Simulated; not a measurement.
## LiCrSi2O6: paramagnetic NMR shifts

Aim: the shifts that the unpaired electrons of Cr give to the NMR lines of 7Li, 29Si and 17O in LiCrSi2O6 at 320 K.

Main program and level: unnamed code; DFT, PBEsol+U, plane-wave PAW, default files (PAW set soft_2), collinear spin, scalar-relativistic.

### Step 1. Starting point

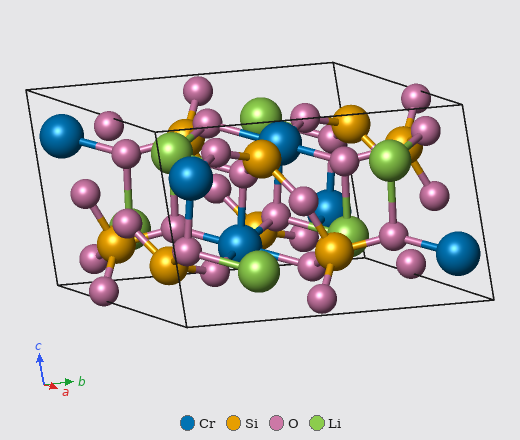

The starting structure, seen from a free direction (chromium blue, silicon orange, oxygen pink, lithium green). This picture shows the conventional cell, with its axes. Bonds to atoms that aren't drawn are left out. Some periodic images of atoms are drawn too.

The cell is an entry of the Crystallography Open Database; it need not be the form that is stable at ambient conditions. The atoms were relaxed beforehand at this level of theory at fixed cell, with all moments parallel.

### Step 2. Saturated spin state

The hyperfine field is read from the state with all Cr moments parallel, which stands for the saturated paramagnet. A Hubbard U holds the open shell closer to the ion than the plain functional does, which changes how much spin reaches the ligands.

The input, input.yaml:

```yaml
crystal:
  lattice:
    - [4.785, -4.291, 0.0]
    - [4.785, 4.291, 0.0]
    - [-1.8173050265, 0.0, 4.9446159043]
  atoms:
    - { symbol: Cr, position: [0.9091733524, 0.0908266476, 0.25], spin: 3.0 }
    - { symbol: Cr, position: [0.0908266476, 0.9091733524, 0.75], spin: 3.0 }
    - { symbol: Si, position: [0.3910605165, 0.206321578, 0.2614453303] }
    - { symbol: Si, position: [0.793678422, 0.6089394835, 0.2385546697] }
    - { symbol: Si, position: [0.6089394835, 0.793678422, 0.7385546697] }
    - { symbol: Si, position: [0.206321578, 0.3910605165, 0.7614453303] }
    - { symbol: O, position: [0.3631813555, 0.3549223507, 0.0459061119] }
    - { symbol: O, position: [0.6450776493, 0.6368186445, 0.4540938881] }
    - { symbol: O, position: [0.6368186445, 0.6450776493, 0.9540938881] }
    - { symbol: O, position: [0.3549223507, 0.3631813555, 0.5459061119] }
    - { symbol: O, position: [0.631551811, 0.1050367323, 0.332714152] }
    - { symbol: O, position: [0.8949632677, 0.368448189, 0.167285848] }
    - { symbol: O, position: [0.368448189, 0.8949632677, 0.667285848] }
    - { symbol: O, position: [0.1050367323, 0.631551811, 0.832714152] }
    - { symbol: O, position: [0.2007118395, 0.0290651353, 0.1470082494] }
    - { symbol: O, position: [0.9709348647, 0.7992881605, 0.3529917506] }
    - { symbol: O, position: [0.7992881605, 0.9709348647, 0.8529917506] }
    - { symbol: O, position: [0.0290651353, 0.2007118395, 0.6470082494] }
    - { symbol: Li, position: [0.2605619732, 0.7394380268, 0.25] }
    - { symbol: Li, position: [0.7394380268, 0.2605619732, 0.75] }
magnetization:
  spin_polarized: true
kpoints:
  mp_grid: { grid: [4, 4, 4] }
scf:
  lower_state_search: "off"
  occupations: { method: fermi_dirac, width: 0.02 }
hamiltonian:
  xc: pbesol
  hubbard: [{ species: Cr, l: d, u_eff: 3.7 }]
output:
  efg:
    contact_densities: true
    quadrupole_moments_barn: { Cr: -0.15, O: -0.02558, Li: -0.0401 }
  forces: false
  write_density: true
  write_potential: true
  elf: true
  volumetric_format: npy
```

Launch:

```bash
dft run input.yaml --threads 8 --pin off --max-ram 16384MiB --backend cpu --events-out ev --progress --plain --runs-dir out
```

Numbers of over 12 decimals in the logs are rounded to 6 here.

Log:

```text
[a pick of lines, long numbers rounded; other set-up, energy and force rows are left out]
Functional definition: PBEsol
Crystal: 20 atoms, lattice volume = 203.050 Å³
Basis set: ecut = 420 eV, 3949 PW (Γ)
Symmetry: 4 space group operations
Magnetic group: BNS 15.85 (UNI 92), of the structure as read, at distance tolerance 5.9e-5 Å
k-points: 24 of 64
Functional: x = pbesol(κ = 0.804, μ = 0.123457), c = pbesol(β = 0.046)
SCF iter   1: F=—  HF=-16340.750959 eV  |F-HF|=—  |Δ(HF+E_count)|=         —  Δρ=7.16e-2 (↑7.16e-2 ↓4.53e-2)  dr2=2.68e1  dr2_m=2.10e0  M=6.000 μB ∫|m|=7.483 μB  β_m=0.30  ethr=3.10e-3  ⟨swp⟩=6.3  Hψ=16669  notcnv=0  defer=42
preconditioner: auto → Resta (q_TF=auto, 2.506 Å⁻¹)  ε∞=4.1  [insulator: Δε(μ)=0.479 eV  Ē_g=14.864 eV  σ=0.020 eV  W_gap=1.00  n_scr=52 (ndim 8)  ℏωp=26.3 eV  f_vac=0.000  D(μ)=0.00/eV (n_scr^D=0)  ε∞_Penn≈4.1]
SCF iter   2: F=—  HF=-16336.904447 eV  |F-HF|=—  |Δ(HF+E_count)|=    3.85e0  Δρ=3.53e-2 (↑3.53e-2 ↓3.17e-2)  dr2=8.07e0  dr2_m=6.00e-1  M=6.000 μB ∫|m|=7.024 μB  β_m=0.30  ethr=3.10e-3  ⟨swp⟩=2.8  Hψ=8583  notcnv=0  defer=729
SCF iter   3: F=—  HF=-16335.950479 eV  |F-HF|=—  |Δ(HF+E_count)|=   9.54e-1  Δρ=2.03e-2 (↑2.03e-2 ↓1.80e-2)  dr2=1.51e0  dr2_m=2.52e-1  M=6.000 μB ∫|m|=6.902 μB  β_m=0.30  ethr=3.10e-3  ⟨swp⟩=2.2  Hψ=6102  notcnv=0  defer=729
SCF iter   4: F=—  HF=-16336.261838 eV  |F-HF|=—  |Δ(HF+E_count)|=   3.11e-1  Δρ=1.42e-2 (↑1.42e-2 ↓1.36e-2)  dr2=8.73e-1  dr2_m=1.12e-1  M=6.000 μB ∫|m|=6.803 μB  β_m=0.65  ethr=1.24e-3  ⟨swp⟩=2.0  Hψ=5001  notcnv=0  defer=727
SCF iter   5: F=—  HF=-16336.734949 eV  |F-HF|=—  |Δ(HF+E_count)|=   4.73e-1  Δρ=5.99e-3 (↑5.99e-3 ↓5.71e-3)  dr2=2.09e-1  dr2_m=3.13e-3  M=6.000 μB ∫|m|=6.586 μB  β_m=0.56  ethr=7.16e-4  ⟨swp⟩=2.5  Hψ=6471  notcnv=0  defer=754
SCF iter   6: F=—  HF=-16336.690040 eV  |F-HF|=—  |Δ(HF+E_count)|=   4.49e-2  Δρ=2.29e-3 (↑2.29e-3 ↓1.32e-3)  dr2=1.59e-2  dr2_m=4.08e-3  M=6.000 μB ∫|m|=6.520 μB  β_m=0.71  ethr=1.71e-4  ⟨swp⟩=2.6  Hψ=7862  notcnv=0  defer=756
SCF iter   7: F=—  HF=-16336.693981 eV  |F-HF|=—  |Δ(HF+E_count)|=   3.94e-3  Δρ=8.13e-4 (↑5.26e-4 ↓8.13e-4)  dr2=2.37e-3  dr2_m=3.01e-4  M=6.000 μB ∫|m|=6.486 μB  β_m=0.82  ethr=1.30e-5  ⟨swp⟩=2.0  Hψ=5086  notcnv=0  defer=756
SCF iter   8: F=—  HF=-16336.694740 eV  |F-HF|=—  |Δ(HF+E_count)|=   7.60e-4  Δρ=3.86e-4 (↑3.86e-4 ↓3.55e-4)  dr2=8.86e-4  dr2_m=1.01e-5  M=6.000 μB ∫|m|=6.470 μB  β_m=0.72  ethr=1.95e-6  ⟨swp⟩=2.0  Hψ=6065  notcnv=0  defer=756
SCF iter   9: F=—  HF=-16336.694584 eV  |F-HF|=—  |Δ(HF+E_count)|=   1.56e-4  Δρ=5.59e-5 (↑5.59e-5 ↓4.54e-5)  dr2=1.74e-5  dr2_m=7.48e-7  M=6.000 μB ∫|m|=6.465 μB  β_m=0.86  ethr=7.26e-7  ⟨swp⟩=2.0  Hψ=5715  notcnv=0  defer=756
SCF iter  10: F=—  HF=-16336.694567 eV  |F-HF|=—  |Δ(HF+E_count)|=   1.70e-5  Δρ=3.50e-5 (↑3.50e-5 ↓3.16e-5)  dr2=7.78e-6  dr2_m=5.36e-8  M=6.000 μB ∫|m|=6.465 μB  β_m=0.88  ethr=1.43e-8  ⟨swp⟩=2.0  Hψ=5590  notcnv=0  defer=756
SCF iter  11: F=—  HF=-16336.694568 eV  |F-HF|=—  |Δ(HF+E_count)|=   3.93e-7  Δρ=2.05e-5 (↑2.05e-5 ↓1.99e-5)  dr2=2.47e-6  dr2_m=1.89e-8  M=6.000 μB ∫|m|=6.465 μB  β_m=0.79  ethr=6.37e-9  ⟨swp⟩=2.1  Hψ=5378  notcnv=0  defer=756
SCF iter  12: F=—  HF=-16336.694567 eV  |F-HF|=—  |Δ(HF+E_count)|=   1.94e-7  Δρ=5.76e-6 (↑5.76e-6 ↓2.72e-6)  dr2=1.23e-7  dr2_m=7.17e-9  M=6.000 μB ∫|m|=6.465 μB  β_m=0.90  ethr=2.02e-9  ⟨swp⟩=2.0  Hψ=5340  notcnv=0  defer=756
SCF iter  13: F=-16336.694567 eV  HF=-16336.694567 eV  |F-HF|=3.07e-9  |Δ(HF+E_count)|=   6.27e-8  Δρ=1.00e-6 (↑1.00e-6 ↓5.74e-7)  dr2=2.51e-9  dr2_m=5.03e-10  M=6.000 μB ∫|m|=6.465 μB  ethr=8.20e-11  ⟨swp⟩=11.1  Hψ=17176  notcnv=0
SCF 1 converged in 13 iterations: F = -16336.694567 eV  dr2 = 2.51e-9
SCF converged after 13 iterations
Magnetization: 6.0000 μB (64.0000 up, 58.0000 down)
Absolute magnetization: 6.4783 μB (∫|ρ↑−ρ↓|, with the PAW one-centre terms)
Per-site moments (μB) at R_I (Å): [(2.414180, 0.796199), (2.414180, 0.796199), (0.00216231, 0.660375), (0.00216231, 0.660375), (0.00216231, 0.660375), (0.00216231, 0.660375), (0.000106386, 0.671369), (0.000106386, 0.671369), (0.000106386, 0.671369), (0.000106386, 0.671369), (-0.00269535, 0.660375), (-0.00269535, 0.660375), (-0.00269535, 0.660375), (-0.00269535, 0.660375), (-0.022249, 0.681439), (-0.022249, 0.681439), (-0.022249, 0.681439), (-0.022249, 0.681439), (0.00143343, 0.841705), (0.00143343, 0.841705)]
Free energy (F): -16336.694567 eV
Fermi energy:    7.881904 eV
--- PAW observables at the nuclei: V_zz in 10²¹ V/m², potentials from the cell's mean, atoms counted from 1 ---
  atom   1  Cr V_zz =    +1.020608   η = 0.3279   by run symmetry: allowed   C_q = -3.7017 MHz
            electrostatic potential = -2855.040001 V   contact ρ = 76139.377257 e/Å³   contact ρ_s (e/Å³): all electrons -2.499032, valence +3.241637
  atom   2  Cr V_zz =    +1.020608   η = 0.3279   by run symmetry: allowed   C_q = -3.7017 MHz
            electrostatic potential = -2855.040001 V   contact ρ = 76139.377257 e/Å³   contact ρ_s (e/Å³): all electrons -2.499032, valence +3.241637
  atom   3  Si V_zz =    -2.504100   η = 0.3236   by run symmetry: allowed
            electrostatic potential = -1358.236153 V   contact ρ = 12753.063626 e/Å³   contact ρ_s (e/Å³): all electrons +0.172751, valence +0.173646
  atom   4  Si V_zz =    -2.504100   η = 0.3236   by run symmetry: allowed
            electrostatic potential = -1358.236153 V   contact ρ = 12753.063626 e/Å³   contact ρ_s (e/Å³): all electrons +0.172751, valence +0.173646
  atom   5  Si V_zz =    -2.504100   η = 0.3236   by run symmetry: allowed
            electrostatic potential = -1358.236153 V   contact ρ = 12753.063626 e/Å³   contact ρ_s (e/Å³): all electrons +0.172751, valence +0.173646
  atom   6  Si V_zz =    -2.504100   η = 0.3236   by run symmetry: allowed
            electrostatic potential = -1358.236153 V   contact ρ = 12753.063626 e/Å³   contact ρ_s (e/Å³): all electrons +0.172751, valence +0.173646
  atom   7  O  V_zz =    +8.361278   η = 0.1370   by run symmetry: allowed   C_q = -5.1716 MHz
            electrostatic potential = -621.677769 V   contact ρ = 2140.468961 e/Å³   contact ρ_s (e/Å³): all electrons +0.035619, valence +0.034676
  atom   8  O  V_zz =    +8.361278   η = 0.1370   by run symmetry: allowed   C_q = -5.1716 MHz
            electrostatic potential = -621.677769 V   contact ρ = 2140.468961 e/Å³   contact ρ_s (e/Å³): all electrons +0.035619, valence +0.034676
  atom   9  O  V_zz =    +8.361278   η = 0.1370   by run symmetry: allowed   C_q = -5.1716 MHz
            electrostatic potential = -621.677769 V   contact ρ = 2140.468961 e/Å³   contact ρ_s (e/Å³): all electrons +0.035619, valence +0.034676
  atom  10  O  V_zz =    +8.361278   η = 0.1370   by run symmetry: allowed   C_q = -5.1716 MHz
            electrostatic potential = -621.677769 V   contact ρ = 2140.468961 e/Å³   contact ρ_s (e/Å³): all electrons +0.035619, valence +0.034676
  atom  11  O  V_zz =    +7.028661   η = 0.2060   by run symmetry: allowed   C_q = -4.3474 MHz
            electrostatic potential = -622.398739 V   contact ρ = 2141.616959 e/Å³   contact ρ_s (e/Å³): all electrons -0.166914, valence -0.165064
  atom  12  O  V_zz =    +7.028661   η = 0.2060   by run symmetry: allowed   C_q = -4.3474 MHz
            electrostatic potential = -622.398739 V   contact ρ = 2141.616959 e/Å³   contact ρ_s (e/Å³): all electrons -0.166914, valence -0.165064
  atom  13  O  V_zz =    +7.028661   η = 0.2060   by run symmetry: allowed   C_q = -4.3474 MHz
            electrostatic potential = -622.398739 V   contact ρ = 2141.616959 e/Å³   contact ρ_s (e/Å³): all electrons -0.166914, valence -0.165064
  atom  14  O  V_zz =    +7.028661   η = 0.2060   by run symmetry: allowed   C_q = -4.3474 MHz
            electrostatic potential = -622.398739 V   contact ρ = 2141.616959 e/Å³   contact ρ_s (e/Å³): all electrons -0.166914, valence -0.165064
  atom  15  O  V_zz =    -5.700437   η = 0.7711   by run symmetry: allowed   C_q = +3.5258 MHz
            electrostatic potential = -621.551482 V   contact ρ = 2141.493958 e/Å³   contact ρ_s (e/Å³): all electrons -0.207512, valence -0.245075
  atom  16  O  V_zz =    -5.700437   η = 0.7711   by run symmetry: allowed   C_q = +3.5258 MHz
            electrostatic potential = -621.551482 V   contact ρ = 2141.493958 e/Å³   contact ρ_s (e/Å³): all electrons -0.207512, valence -0.245075
  atom  17  O  V_zz =    -5.700437   η = 0.7711   by run symmetry: allowed   C_q = +3.5258 MHz
            electrostatic potential = -621.551482 V   contact ρ = 2141.493958 e/Å³   contact ρ_s (e/Å³): all electrons -0.207512, valence -0.245075
  atom  18  O  V_zz =    -5.700437   η = 0.7711   by run symmetry: allowed   C_q = +3.5258 MHz
            electrostatic potential = -621.551482 V   contact ρ = 2141.493958 e/Å³   contact ρ_s (e/Å³): all electrons -0.207512, valence -0.245075
  atom  19  Li V_zz =    -0.117400   η = 0.2974   by run symmetry: allowed   C_q = +0.1138 MHz
            electrostatic potential = -169.900178 V   contact ρ = 92.879219 e/Å³   contact ρ_s (e/Å³): all electrons +0.021713, valence +0.021411
  atom  20  Li V_zz =    -0.117400   η = 0.2974   by run symmetry: allowed   C_q = +0.1138 MHz
            electrostatic potential = -169.900178 V   contact ρ = 92.879219 e/Å³   contact ρ_s (e/Å³): all electrons +0.021713, valence +0.021411
--- Band table (eV; the first three rows and the last of 48) ---
  k-point 0 ↑: bands = ["-65.6523", "-65.6455", "-37.1637", "-37.1004", "-37.0831", "-37.0733", "-37.0695", "-37.0539", "-36.3599", "-36.3596", "-13.5807", "-13.1078", "-11.8653", "-11.8134", "-11.7973", "-11.7108", "-11.6745", "-11.2815", "-10.9291", "-10.8566", "-10.6614", "-10.6249", "-2.4870", "-2.4486", "-1.0656", "0.2672", "0.3290", "0.3648", "0.4554", "0.6636", "0.6861", "0.9141", "1.4261", "1.5168", "1.9198", [...]
  k-point 1 ↑: bands = ["-65.6512", "-65.6465", "-37.1569", "-37.1144", "-37.0826", "-37.0750", "-37.0616", "-37.0535", "-36.3598", "-36.3595", "-13.4031", "-12.9923", "-12.2861", "-12.1974", "-11.7724", "-11.5214", "-11.4806", "-11.3087", "-10.8482", "-10.8324", "-10.6966", "-10.6416", "-2.1603", "-2.0529", "-1.0020", "-0.3256", "0.1461", "0.1559", "0.5604", "0.7021", "0.8220", "1.1012", "1.4011", "1.4684", "1.9266" [...]
  k-point 2 ↑: bands = ["-65.6489", "-65.6489", "-37.1382", "-37.1382", "-37.0789", "-37.0789", "-37.0548", "-37.0548", "-36.3595", "-36.3595", "-12.9186", "-12.9186", "-12.6638", "-12.6638", "-11.5774", "-11.5774", "-11.3851", "-11.3851", "-10.7607", "-10.7607", "-10.7226", "-10.7226", "-1.4415", "-1.4415", "-1.1509", "-1.1509", "0.1373", "0.1373", "0.3874", "0.3874", "1.1039", "1.1039", "1.6559", "1.6559", "1.9971" [...]
  k-point 23 ↓: bands = ["-62.6093", "-62.6093", "-36.3556", "-36.3556", "-34.1885", "-34.1885", "-34.0907", "-34.0907", "-34.0610", "-34.0610", "-12.8207", "-12.8207", "-12.7036", "-12.7036", "-11.5904", "-11.5904", "-11.3735", "-11.3735", "-10.8789", "-10.8789", "-10.6213", "-10.6213", "-1.2273", "-1.2273", "-1.0082", "-1.0082", "0.6576", "0.6576", "0.7142", "0.7142", "1.7022", "1.7022", "1.8510", "1.8510", "2.0793 [...]
Occupation matrices written to <dir>
```

It took 13 s on 8 threads of Arm Neoverse V1, shared host; peak memory 1.6 GiB; 99 s of CPU time.

The cell holds 6.00 μB on 2 Cr, so S = 1.50. The contact field is B = (2μ₀/3) μB ρ_s, 7.769 T for 1 e/Å³, and A_iso = γB/(2πS) sums over all ions. The valence part leaves out the polarisation of the shells that the files keep in the core (H has none; for Li and Na most or all inner electrons count as valence):

```tsv
site	atom	atoms in cell	links to Cr	field (T)	valence part (T)	A_iso (MHz)
Li	19	2	3 Cr through links of 95° (6)	0.169	0.166	1.86
Si	3	4	3 Cr through links of 121° (2) and 142° (1)	1.34	1.35	-7.57
O(1)	7	4	no Cr within 3.2 Å	0.277	0.269	-1.07
O(2)	11	4	bonded to 1 Cr at 1.93 Å	-1.30	-1.28	4.99
O(3)	15	4	bonded to 2 Cr at 2.00 to 2.05 Å	-1.61	-1.90	6.21
```

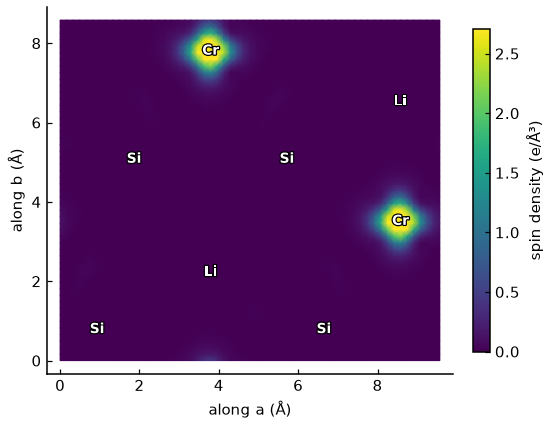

Spin density in the ab plane of the conventional cell at fractional z = 0.239, with atoms of Cr and Si and Li within 0.2 Å of it. The map starts off the cell's origin, so that atoms lie inside it.

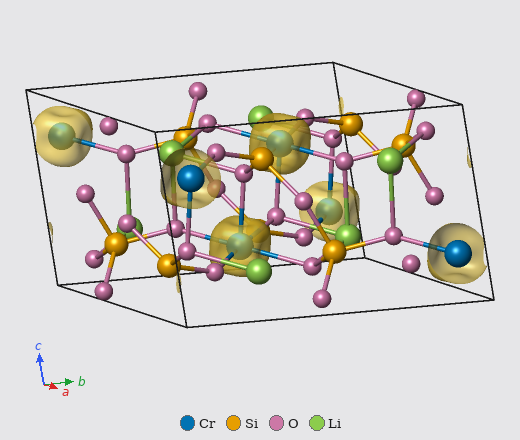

Surface of spin density = 0.33 e/Å³, which holds about 70 % of the integral of its size. Bonds to atoms that aren't drawn are left out.

(Part 1 of 2 ends here.)

[Logs are printed without paths, hosts, clocks, repeated set-up lines and the standing remarks that a program may print on its own settings, such as how far it seeks lower states.]

[Hosts, paths, dates, database ids (printed as entryN), source tags and the programs' standing remarks are cut or masked in the printed files.]
